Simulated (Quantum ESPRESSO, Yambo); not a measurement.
Two runs on GaN (F-43m).

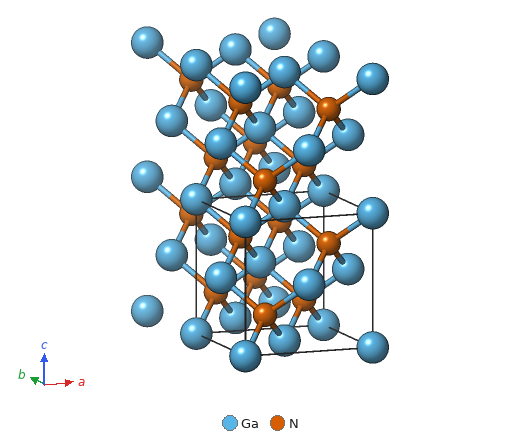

The structure (gallium blue, nitrogen orange). Bonds to atoms that aren't drawn are left out. 1×2×2 conventional cells are drawn. Some periodic images of atoms are drawn too.

It takes space group F-43m (No. 216, cubic). The conventional cell has a = 4.507 Å, b = 4.507 Å, c = 4.507 Å, α = 90.00°, β = 90.00°, γ = 90.00°. Nearest to Ga lie 4 N at 1.95 Å. Nearest to N lie 4 Ga at 1.95 Å. Farther neighbours and most contacts between anions are not listed.

```xyz
2
Lattice="0.0000 2.2535 2.2535 2.2535 0.0000 2.2535 2.2535 2.2535 0.0000" Properties=species:S:1:pos:R:3 pbc="T T T"
Ga    0.0000    0.0000    0.0000
N     3.3803    3.3803    3.3803
```

The cell and positions are those that the Materials Project relaxed with its own functionals (PBE, PBE+U or r2SCAN), kept fixed. This is not the form that GaN usually takes at ambient conditions.

The first (Yambo, G0W0 on PBE, norm-conserving files, 4×4×4 mesh, 60 bands, screening to 129.3 eV, Godby-Needs plasmon pole) moved the gap on the mesh from 1.76 eV to 1.97 eV.

Question: What gap does the second give (Yambo, evGW0 on PBE, norm-conserving files, 4×4×4 mesh, 60 bands, screening to 129.3 eV, Godby-Needs plasmon pole, carried to self-consistency)?

2.05 eV, that is +0.08 eV from the first. Updating the levels in G widens the gap a little.

The 4×4×4 mesh is coarse for this cell, which bears on the long-range parts of exchange and screening.

The norm-conserving file of at least one element keeps a d shell over frozen s and p shells of the same row. Exchange with those shells is missing from the self-energy, an error of 0.3 to 0.9 eV in cases checked, whose sign depends on which edge lies on those atoms.

Measured cost of this study's runs, whether or not they are used above (PBE, GaN, 2 atoms, cutoff 72 Ry), all on 4 MPI ranks of Arm Neoverse V1, shared host:

| program | run | k-mesh | bands | wall time |
| --- | --- | --- | --- | --- |
| Quantum ESPRESSO's pw.x | SCF | 8×8×8 | – | 4.6 s |
| Quantum ESPRESSO's pw.x | states at fixed density | 4×4×4 | 60 | 2.4 s |

Each time is that of one step. Some steps read the files of earlier runs, which need not all be listed here.

[Paths, hosts, dates, memory and timing lines, banners, echoed tables and standing remarks are left out of the program output.]

[Logs are printed without paths, hosts, clocks, repeated set-up lines and the standing remarks that a program may print on its own settings, such as how far it seeks lower states.]

[Runs of the session that timed out or met a known fault of the program may be left out.]

[Hosts, paths, dates, database ids (printed as entryN), source tags and the programs' standing remarks are cut or masked in the printed files.]

[This study's Quantum ESPRESSO runs used version 7.5.]
